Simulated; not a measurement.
# Electron bands of MoTe₂

Two layers of MoTe₂, a = 3.518 Å in the plane. The plot shows bands taken from a PBE calculation with spin–orbit coupling by the program (a plane-wave cutoff of 420 eV and 6 × 6 × 1 k-points). Dots are the computed points. Zero is the top of the valence band.

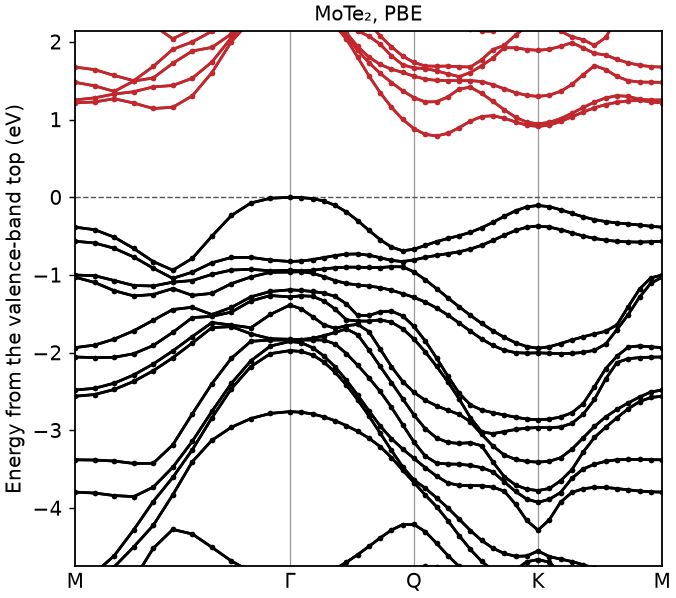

## Exercises

1. Where on the path is the highest filled state?
2. Where is the bottom of the conduction band?
3. Is the gap on this path direct, and how large is it?

## Answers

1. At Γ.
2. Between Q and K (about 18 % of the way from Q).
3. Indirect, 0.79 eV; the smallest vertical gap is 1.02 eV.

Gaps from PBE tend to fall short of measured ones, often by a third or more.

Run time: 2.5 min on 4 threads of Arm Neoverse V2, shared host (SCF, fields at the nuclei and bands, PBE+D3(BJ), spin-orbit, Te2Mo, 6 atoms, k-mesh 6×6×1, cutoff 420 eV).
